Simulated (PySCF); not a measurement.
# Solver options tried on NaI⁺

The same problem is solved with other solver options, one edit a run.

Method: method and basis as typed in the scripts; program: PySCF 2.14.0.

3 further runs of the same task are left out: 3 that didn't finish.

### Step 1. Where the work starts

NaI⁺: 2 atoms, charge 1, spin multiplicity 2.

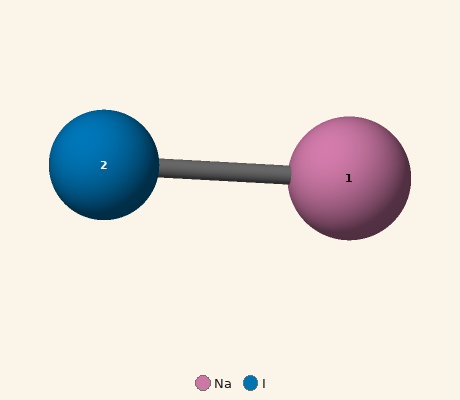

As it starts; sodium pink, iodine blue; atoms are numbered from 1 in the order of the file.

### Step 2. The base run

The input, input.py:

```python
from pyscf import gto, scf, mp

mol = gto.M(
    atom='Na 0 0 0; I 0 0 2.637',
    basis='def2-svp',
    ecp={'I': 'def2-svp'},
    charge=1,
    spin=1,
    verbose=4,
)
mf = scf.UHF(mol)
mf.kernel()
mp.MP2(mf, frozen=5).kernel()
mf.dip_moment()
print('orbital energies (hartree):', [e[max(0, n-3):n+3].round(4) for e, n in zip(mf.mo_energy, mol.nelec)])
```

The run is started by

```console
OMP_NUM_THREADS=1 python input.py
```

The log of this run is left out.

In short: E(SCF) = -458.261815 Eh, 9 cycles, E(MP2) − E(SCF) = -0.09999 Eh, ⟨S²⟩ = 0.756.

The bond length is a typed value, not an optimised one. The dipole of an ion depends on the origin.

### Step 3. Initial guess huckel

Edit 1 changes initial guess: minao → huckel.

input.py: that of step 2 with these lines changed.

```diff
@@ -11,2 +11,3 @@
 mf = scf.UHF(mol)
+mf.init_guess = 'huckel'
 mf.kernel()
```

The run is started by

```console
OMP_NUM_THREADS=1 python input.py
```

Output:

```text
PySCF version 2.14.0

[INPUT] verbose = 4
[INPUT] num. atoms = 2
[INPUT] num. electrons = 35
[INPUT] charge = 1
[INPUT] spin (= nelec alpha-beta = 2S) = 1
[INPUT] symmetry False subgroup None
[INPUT] Mole.unit = angstrom
[INPUT] Symbol           X                Y                Z      unit          X                Y                Z       unit  Magmom
[INPUT]  1 Na     0.000000000000   0.000000000000   0.000000000000 AA    0.000000000000   0.000000000000   0.000000000000 Bohr   0.0
[INPUT]  2 I      0.000000000000   0.000000000000   2.637000000000 AA    0.000000000000   0.000000000000   4.983207790478 Bohr   0.0

nuclear repulsion = 55.1853367474403
number of shells = 17
number of NR pGTOs = 94
number of NR cGTOs = 41
basis = def2-svp
ecp = {'I': 'def2-svp'}

******** <class 'pyscf.scf.uhf.UHF'> ********
method = UHF
initial guess = huckel
damping factor = 0
level_shift factor = 0
DIIS = <class 'pyscf.scf.diis.CDIIS'>
diis_start_cycle = 1
diis_space = 8
diis_damp = 0
SCF conv_tol = 1e-09
SCF conv_tol_grad = None
SCF max_cycles = 50
direct_scf = True
direct_scf_tol = 1e-13
number electrons alpha = 18  beta = 17
Set gradient conv threshold to 3.16228e-05
Initial guess from on-the-fly Huckel, doi:10.1021/acs.jctc.8b01089.
Spherically averaged atomic HF for {'I', 'Na'}

******** <class 'pyscf.scf.atom_hf.AtomSphAverageRHF'> ********
method = AtomSphAverageRHF
initial guess = minao
damping factor = 0
level_shift factor = 0
DIIS = <class 'pyscf.scf.diis.CDIIS'>
diis_start_cycle = 1
diis_space = 8
diis_damp = 0
SCF conv_tol = 1e-09
SCF conv_tol_grad = None
SCF max_cycles = 50
direct_scf = True
direct_scf_tol = 1e-13
atom = Na
Set gradient conv threshold to 3.16228e-05
Initial guess from minao.
init E= -161.729011311498
cycle= 1 E= -161.742213179682  delta_E= -0.0132  |g|=    0  |ddm|= 0.571
cycle= 2 E= -161.742401701963  delta_E= -0.000189  |g|=    0  |ddm|= 0.152
cycle= 3 E= -161.742411372589  delta_E= -9.67e-06  |g|=    0  |ddm|= 0.0453
cycle= 4 E= -161.742411375535  delta_E= -2.95e-09  |g|=    0  |ddm|= 0.000599
cycle= 5 E= -161.742411375543  delta_E= -8.19e-12  |g|=    0  |ddm|= 4.07e-05
Extra cycle  E= -161.742411375543  delta_E= 5.68e-14  |g|=    0  |ddm|= 1.71e-07
Atomic HF for atom  Na  converged. SCF energy = -161.742411375543

******** <class 'pyscf.scf.atom_hf.AtomSphAverageRHF'> ********
method = AtomSphAverageRHF
initial guess = minao
damping factor = 0
level_shift factor = 0
DIIS = <class 'pyscf.scf.diis.CDIIS'>
diis_start_cycle = 1
diis_space = 8
diis_damp = 0
SCF conv_tol = 1e-09
SCF conv_tol_grad = None
SCF max_cycles = 50
direct_scf = True
direct_scf_tol = 1e-13
atom = I
Set gradient conv threshold to 3.16228e-05
Initial guess from minao.
init E= -264.636557067808
cycle= 1 E= -295.856582700366  delta_E= -31.2  |g|=    0  |ddm|= 7.13
cycle= 2 E= -296.456534784314  delta_E= -0.6  |g|=    0  |ddm|= 3.62
cycle= 3 E= -296.50085547937  delta_E= -0.0443  |g|=    0  |ddm|= 0.575
cycle= 4 E= -296.50092027826  delta_E= -6.48e-05  |g|=    0  |ddm|= 0.0452
cycle= 5 E= -296.500922042523  delta_E= -1.76e-06  |g|=    0  |ddm|= 0.00754
cycle= 6 E= -296.500922061485  delta_E= -1.9e-08  |g|=    0  |ddm|= 0.000817
cycle= 7 E= -296.500922061649  delta_E= -1.63e-10  |g|=    0  |ddm|= 8.76e-05
Extra cycle  E= -296.500922061649  delta_E= -1.71e-13  |g|=    0  |ddm|= 1.3e-06
Atomic HF for atom  I  converged. SCF energy = -296.500922061649

[... the frontier-level lines of each cycle are left out ...]

init E= -458.217641897323
cycle= 1 E= -458.238677731454  delta_E= -0.021  |g|= 0.0446  |ddm|= 0.298
cycle= 2 E= -458.240009095476  delta_E= -0.00133  |g|= 0.0112  |ddm|= 0.0688
cycle= 3 E= -458.240137244547  delta_E= -0.000128  |g|= 0.00435  |ddm|= 0.0195
cycle= 4 E= -458.240167469602  delta_E= -3.02e-05  |g|= 0.00136  |ddm|= 0.0119
cycle= 5 E= -458.240172471695  delta_E= -5e-06  |g|= 0.000392  |ddm|= 0.00493
cycle= 6 E= -458.24017291608  delta_E= -4.44e-07  |g|= 7.13e-05  |ddm|= 0.00153
cycle= 7 E= -458.240172926972  delta_E= -1.09e-08  |g|= 2.12e-05  |ddm|= 0.000225
cycle= 8 E= -458.240172927953  delta_E= -9.82e-10  |g|= 5.14e-06  |ddm|= 7.02e-05
Extra cycle  E= -458.240172927996  delta_E= -4.24e-11  |g|= 2.41e-06  |ddm|= 9.91e-06
converged SCF energy = -458.240172927996  <S^2> = 0.75614568  2S+1 = 2.0061363

******** <class 'pyscf.mp.ump2.UMP2'> ********
nocc = (np.int64(13), np.int64(12)), nmo = (36, 36)
frozen orbitals 5
E(UMP2) = -458.340857510746  E_corr = -0.100684582750333
E(SCS-UMP2) = -458.335174917874  E_corr = -0.0950019898783045
E_corr(same-spin) = -0.0297917416408795
E_corr(oppo-spin) = -0.0708928411094539

WARN: System has nonzero charge 1; the dipole moment is origin-dependent.
Location of origin: [0. 0. 0.]

Dipole moment(X, Y, Z, Debye): -0.00000,  0.00000,  1.91096
orbital energies (hartree): [array([-0.6661, -0.5877, -0.5877, -0.1551, -0.0863, -0.0863]), array([-1.0298, -0.568 , -0.568 , -0.2641, -0.1476, -0.0825])]
```

Wall time 1.4 s (1 thread of Arm Neoverse V1, shared host).

This run: E(SCF) = -458.240173 Eh (+0.5889 eV from the base), 8 cycles, E(MP2) − E(SCF) = -0.10068 Eh, ⟨S²⟩ = 0.756.

### Step 4. DIIS space off

Edit 2 changes DIIS space: default → off.

input.py: that of step 2 with these lines changed.

```diff
@@ -11,2 +11,3 @@
 mf = scf.UHF(mol)
+mf.diis = False
 mf.kernel()
```

The run is started by

```console
OMP_NUM_THREADS=1 python input.py
```

Output:

```text
[... 25 set-up lines left out, the same as in an earlier log ...]
DIIS disabled
[... 7 set-up lines left out, the same as in an earlier log ...]
init E= -426.405035624297
[... the frontier-level lines of each cycle are left out ...]

cycle= 1 E= -457.656764967555  delta_E= -31.3  |g|= 1.33  |ddm|= 5.25
cycle= 2 E= -458.227583106741  delta_E= -0.571  |g|= 0.393  |ddm|= 2.73
cycle= 3 E= -458.259615066494  delta_E= -0.032  |g|= 0.0979  |ddm|= 0.492
cycle= 4 E= -458.261677247072  delta_E= -0.00206  |g|= 0.0237  |ddm|= 0.145
cycle= 5 E= -458.261805492049  delta_E= -0.000128  |g|= 0.00602  |ddm|= 0.0314
cycle= 6 E= -458.261813908412  delta_E= -8.42e-06  |g|= 0.00149  |ddm|= 0.00905
cycle= 7 E= -458.261814553675  delta_E= -6.45e-07  |g|= 0.0004  |ddm|= 0.00209
cycle= 8 E= -458.261814626364  delta_E= -7.27e-08  |g|= 0.000121  |ddm|= 0.000709
cycle= 9 E= -458.261814639704  delta_E= -1.33e-08  |g|= 4.86e-05  |ddm|= 0.000254
cycle= 10 E= -458.261814642982  delta_E= -3.28e-09  |g|= 2.32e-05  |ddm|= 0.000122
cycle= 11 E= -458.261814643879  delta_E= -8.97e-10  |g|= 1.21e-05  |ddm|= 6.16e-05
Extra cycle  E= -458.261814644134  delta_E= -2.55e-10  |g|= 6.4e-06  |ddm|= 3.23e-05
converged SCF energy = -458.261814644134  <S^2> = 0.75601708  2S+1 = 2.0060081

******** <class 'pyscf.mp.ump2.UMP2'> ********
nocc = (np.int64(13), np.int64(12)), nmo = (36, 36)
frozen orbitals 5
E(UMP2) = -458.361807364989  E_corr = -0.0999927208551585
E(SCS-UMP2) = -458.356055753921  E_corr = -0.0942411097862969
E_corr(same-spin) = -0.0297117175844923
E_corr(oppo-spin) = -0.0702810032706662

WARN: System has nonzero charge 1; the dipole moment is origin-dependent.
Location of origin: [0. 0. 0.]

Dipole moment(X, Y, Z, Debye): -0.00000,  0.00000,  1.84265
orbital energies (hartree): [array([-0.6456, -0.6093, -0.5881, -0.1482, -0.0846, -0.0787]), array([-1.0308, -0.5892, -0.5677, -0.2409, -0.1474, -0.0784])]
```

Wall time 1.1 s (1 thread of Arm Neoverse V1, shared host).

This run: E(SCF) = -458.261815 Eh (no change), 11 cycles, E(MP2) − E(SCF) = -0.09999 Eh, ⟨S²⟩ = 0.756.

### Step 5. Initial guess 1e

Edit 3 changes initial guess: minao → 1e.

input.py: that of step 2 with these lines changed.

```diff
@@ -11,2 +11,3 @@
 mf = scf.UHF(mol)
+mf.init_guess = '1e'
 mf.kernel()
```

The run is started by

```console
OMP_NUM_THREADS=1 python input.py
```

Output:

```text
[... 22 set-up lines left out, the same as in an earlier log ...]
initial guess = 1e
[... 13 set-up lines left out, the same as in an earlier log ...]
Initial guess from hcore.
[... the frontier-level lines of each cycle are left out ...]
[... 1 set-up line left out, the same as in an earlier log ...]
[... 1 set-up line left out, the same as in an earlier log ...]
[... 1 set-up line left out, the same as in an earlier log ...]
init E= -447.481170942029
cycle= 1 E= -455.905630053053  delta_E= -8.42  |g|= 2.39  |ddm|= 9.86
cycle= 2 E= -457.955826011993  delta_E= -2.05  |g|= 0.871  |ddm|= 3.32
cycle= 3 E= -458.253397132411  delta_E= -0.298  |g|= 0.0936  |ddm|= 1.55
cycle= 4 E= -458.261547953909  delta_E= -0.00815  |g|= 0.0223  |ddm|= 0.307
cycle= 5 E= -458.261804678472  delta_E= -0.000257  |g|= 0.00275  |ddm|= 0.0278
cycle= 6 E= -458.261814067577  delta_E= -9.39e-06  |g|= 0.000601  |ddm|= 0.00703
cycle= 7 E= -458.261814585252  delta_E= -5.18e-07  |g|= 0.000174  |ddm|= 0.00185
cycle= 8 E= -458.261814640655  delta_E= -5.54e-08  |g|= 4.17e-05  |ddm|= 0.000663
cycle= 9 E= -458.26181464412  delta_E= -3.47e-09  |g|= 7.82e-06  |ddm|= 0.000212
cycle= 10 E= -458.261814644231  delta_E= -1.11e-10  |g|= 1.8e-06  |ddm|= 2.94e-05
Extra cycle  E= -458.261814644236  delta_E= -5e-12  |g|= 8.69e-07  |ddm|= 4.02e-06
converged SCF energy = -458.261814644236  <S^2> = 0.7560167  2S+1 = 2.0060077

******** <class 'pyscf.mp.ump2.UMP2'> ********
nocc = (np.int64(13), np.int64(12)), nmo = (36, 36)
frozen orbitals 5
E(UMP2) = -458.361807299813  E_corr = -0.0999926555773876
E(SCS-UMP2) = -458.356055680913  E_corr = -0.0942410366774358
E_corr(same-spin) = -0.0297117115562646
E_corr(oppo-spin) = -0.070280944021123

WARN: System has nonzero charge 1; the dipole moment is origin-dependent.
Location of origin: [0. 0. 0.]

Dipole moment(X, Y, Z, Debye):  0.00000,  0.00000,  1.84264
orbital energies (hartree): [array([-0.6456, -0.6093, -0.5881, -0.1482, -0.0846, -0.0787]), array([-1.0308, -0.5892, -0.5678, -0.2409, -0.1474, -0.0784])]
```

It took 1.2 s on 1 thread of Arm Neoverse V1, shared host.

This run: E(SCF) = -458.261815 Eh (no change), 10 cycles, E(MP2) − E(SCF) = -0.09999 Eh, ⟨S²⟩ = 0.756.

### Step 6. Damping 0.5

Edit 4 changes damping: none → 0.5.

input.py: that of step 2 with these lines changed.

```diff
@@ -11,2 +11,4 @@
 mf = scf.UHF(mol)
+mf.damp = 0.5
+mf.diis_start_cycle = 8
 mf.kernel()
```

The run is started by

```console
OMP_NUM_THREADS=1 python input.py
```

Output:

```text
[... 23 set-up lines left out, the same as in an earlier log ...]
damping factor = 0.5
[... 2 set-up lines left out, the same as in an earlier log ...]
diis_start_cycle = 8
[... 9 set-up lines left out, the same as in an earlier log ...]
init E= -426.405035624297
[... the frontier-level lines of each cycle are left out ...]

cycle= 1 E= -457.656764967555  delta_E= -31.3  |g|= 1.33  |ddm|= 5.25
cycle= 2 E= -458.10758708077  delta_E= -0.451  |g|= 0.642  |ddm|= 1.33
cycle= 3 E= -458.232758311423  delta_E= -0.125  |g|= 0.283  |ddm|= 0.649
cycle= 4 E= -458.256850163628  delta_E= -0.0241  |g|= 0.125  |ddm|= 0.27
cycle= 5 E= -458.26091781908  delta_E= -0.00407  |g|= 0.0595  |ddm|= 0.107
cycle= 6 E= -458.261626447579  delta_E= -0.000709  |g|= 0.0302  |ddm|= 0.0428
cycle= 7 E= -458.261766694945  delta_E= -0.00014  |g|= 0.0158  |ddm|= 0.018
cycle= 8 E= -458.261811922571  delta_E= -4.52e-05  |g|= 0.00221  |ddm|= 0.0163
cycle= 9 E= -458.261814342769  delta_E= -2.42e-06  |g|= 0.000612  |ddm|= 0.004
cycle= 10 E= -458.261814588901  delta_E= -2.46e-07  |g|= 0.000197  |ddm|= 0.000981
cycle= 11 E= -458.261814642049  delta_E= -5.31e-08  |g|= 3.18e-05  |ddm|= 0.000681
cycle= 12 E= -458.261814644137  delta_E= -2.09e-09  |g|= 6.54e-06  |ddm|= 0.00014
cycle= 13 E= -458.261814644231  delta_E= -9.46e-11  |g|= 1.66e-06  |ddm|= 2.97e-05
Extra cycle  E= -458.261814644236  delta_E= -4.55e-12  |g|= 8.14e-07  |ddm|= 4.68e-06
converged SCF energy = -458.261814644236  <S^2> = 0.75601675  2S+1 = 2.0060077

******** <class 'pyscf.mp.ump2.UMP2'> ********
nocc = (np.int64(13), np.int64(12)), nmo = (36, 36)
frozen orbitals 5
E(UMP2) = -458.361807303019  E_corr = -0.0999926587827401
E(SCS-UMP2) = -458.356055684616  E_corr = -0.0942410403804814
E_corr(same-spin) = -0.0297117117217001
E_corr(oppo-spin) = -0.0702809470610401

WARN: System has nonzero charge 1; the dipole moment is origin-dependent.
Location of origin: [0. 0. 0.]

Dipole moment(X, Y, Z, Debye):  0.00000,  0.00000,  1.84265
orbital energies (hartree): [array([-0.6456, -0.6093, -0.5881, -0.1482, -0.0846, -0.0787]), array([-1.0308, -0.5892, -0.5678, -0.2409, -0.1474, -0.0784])]
```

Wall time 1.2 s (1 thread of Arm Neoverse V1, shared host).

Result: E(SCF) = -458.261815 Eh (no change), 13 cycles, E(MP2) − E(SCF) = -0.09999 Eh, ⟨S²⟩ = 0.756.

The script also starts DIIS later, which adds to the count of cycles.

### Step 7. Level shift 0.1 hartree

Edit 5 changes level shift: none → 0.1 hartree.

input.py: that of step 2 with these lines changed.

```diff
@@ -11,2 +11,3 @@
 mf = scf.UHF(mol)
+mf.level_shift = 0.1
 mf.kernel()
```

The run is started by

```console
OMP_NUM_THREADS=1 python input.py
```

Output:

```text
[... 24 set-up lines left out, the same as in an earlier log ...]
level_shift factor = 0.1
[... 11 set-up lines left out, the same as in an earlier log ...]
init E= -426.405035624297
[... the frontier-level lines of each cycle are left out ...]

cycle= 1 E= -457.718897259329  delta_E= -31.3  |g|= 1.29  |ddm|= 5.18
cycle= 2 E= -458.246965812241  delta_E= -0.528  |g|= 0.307  |ddm|= 2.39
cycle= 3 E= -458.261645970523  delta_E= -0.0147  |g|= 0.0171  |ddm|= 0.199
cycle= 4 E= -458.261799181277  delta_E= -0.000153  |g|= 0.00372  |ddm|= 0.0253
cycle= 5 E= -458.26181325497  delta_E= -1.41e-05  |g|= 0.000873  |ddm|= 0.0098
cycle= 6 E= -458.261814509674  delta_E= -1.25e-06  |g|= 0.000237  |ddm|= 0.00296
cycle= 7 E= -458.261814628466  delta_E= -1.19e-07  |g|= 7.54e-05  |ddm|= 0.00087
cycle= 8 E= -458.261814642833  delta_E= -1.44e-08  |g|= 2.09e-05  |ddm|= 0.000319
cycle= 9 E= -458.261814644098  delta_E= -1.26e-09  |g|= 6.32e-06  |ddm|= 9.35e-05
cycle= 10 E= -458.261814644229  delta_E= -1.31e-10  |g|= 1.67e-06  |ddm|= 3.28e-05
Extra cycle  E= -458.261814644235  delta_E= -6.48e-12  |g|= 8.04e-07  |ddm|= 5.52e-06
converged SCF energy = -458.261814644235  <S^2> = 0.75601674  2S+1 = 2.0060077

******** <class 'pyscf.mp.ump2.UMP2'> ********
nocc = (np.int64(13), np.int64(12)), nmo = (36, 36)
frozen orbitals 5
E(UMP2) = -458.361807304599  E_corr = -0.0999926603638069
E(SCS-UMP2) = -458.356055686973  E_corr = -0.0942410427374539
E_corr(same-spin) = -0.0297117111912857
E_corr(oppo-spin) = -0.0702809491725211

WARN: System has nonzero charge 1; the dipole moment is origin-dependent.
Location of origin: [0. 0. 0.]

Dipole moment(X, Y, Z, Debye):  0.00000, -0.00000,  1.84265
orbital energies (hartree): [array([-0.6456, -0.6093, -0.5881, -0.1482, -0.0846, -0.0787]), array([-1.0308, -0.5892, -0.5678, -0.2409, -0.1474, -0.0784])]
```

It took 1.1 s on 1 thread of Arm Neoverse V1, shared host.

Result: E(SCF) = -458.261815 Eh (no change), 10 cycles, E(MP2) − E(SCF) = -0.09999 Eh, ⟨S²⟩ = 0.756.

### Step 8. Side by side

| run | E(SCF) (hartree) | from base (eV) | cycles | gap, α spin (eV) | after the SCF |
| --- | --- | --- | --- | --- | --- |
| base | -458.261815 | 0 | 9 | 11.97 | MP2 correlation -2.721 eV, core frozen |
| initial guess huckel | -458.240173 | +0.5889 | 8 | 11.77 | MP2 correlation -2.740 eV, core frozen |
| DIIS space off | -458.261815 | 0.0000 | 11 | 11.97 | MP2 correlation -2.721 eV, core frozen |
| initial guess 1e | -458.261815 | 0.0000 | 10 | 11.97 | MP2 correlation -2.721 eV, core frozen |
| damping 0.5 | -458.261815 | 0.0000 | 13 | 11.97 | MP2 correlation -2.721 eV, core frozen |
| level shift 0.1 hartree | -458.261815 | 0.0000 | 10 | 11.97 | MP2 correlation -2.721 eV, core frozen |

Wall time on 1 thread of Arm Neoverse V1, shared host, start-up included: base 1.3 s; initial guess huckel 1.4 s; DIIS space off 1.1 s; initial guess 1e 1.2 s; damping 0.5 1.2 s; level shift 0.1 hartree 1.1 s.

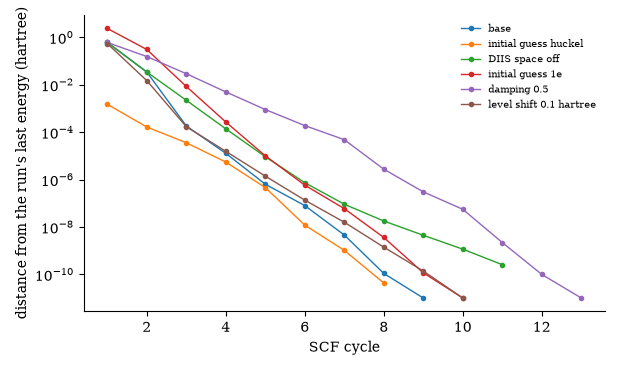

Convergence of the SCF energy, run by run.

What this shows: No change of the SCF energy comes from DIIS space off or initial guess 1e or damping 0.5 or level shift 0.1 hartree. With initial guess huckel the SCF ends in another solution, 0.59 eV higher: the path to self-consistency decides the state here. The base needs 9 cycles and the run with damping 0.5 needs 13.
